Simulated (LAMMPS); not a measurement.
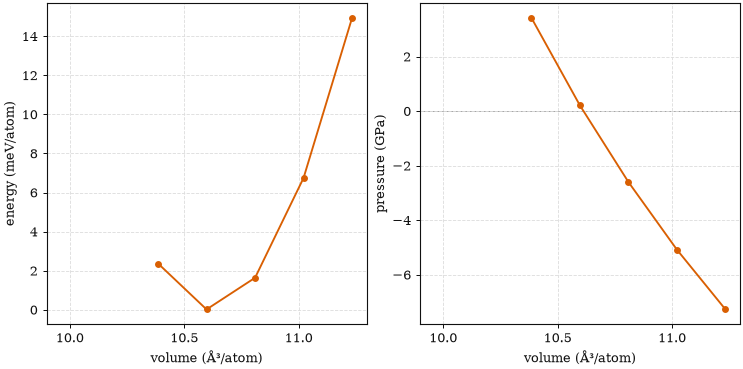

Plotted: energy and pressure against volume for Ni, space group Im-3m (No. 229).

Cell as given: a = 2.397 Å, b = 2.397 Å, c = 2.397 Å, α = 109.47°, β = 109.47°, γ = 109.47°; 1 atom.

How it was computed, with LAMMPS 22 Jul 2025 update 4: interatomic potential or force field; energies at scaled volumes of the given cell, shape and fractions fixed unless a setting frees them, counted from the fit's minimum, third-order Birch-Murnaghan fit.

- method: ADP
- potentials: Ni.adp

The points at volume 9.96 Å³/atom and 10.17 Å³/atom are left out of the plot. What values does the calculation give there?

```tsv
volume (Å³/atom)	energy (meV/atom)	pressure (GPa)
9.96	21.37	11.30
10.17	9.27	7.09
```

Timing: the LAMMPS run behind this needed 0.17 s (wall time) on one thread of Arm Neoverse V1. Command: `lmp -in in.lammps -log none -nocite`. The host was shared, so the time is rough.
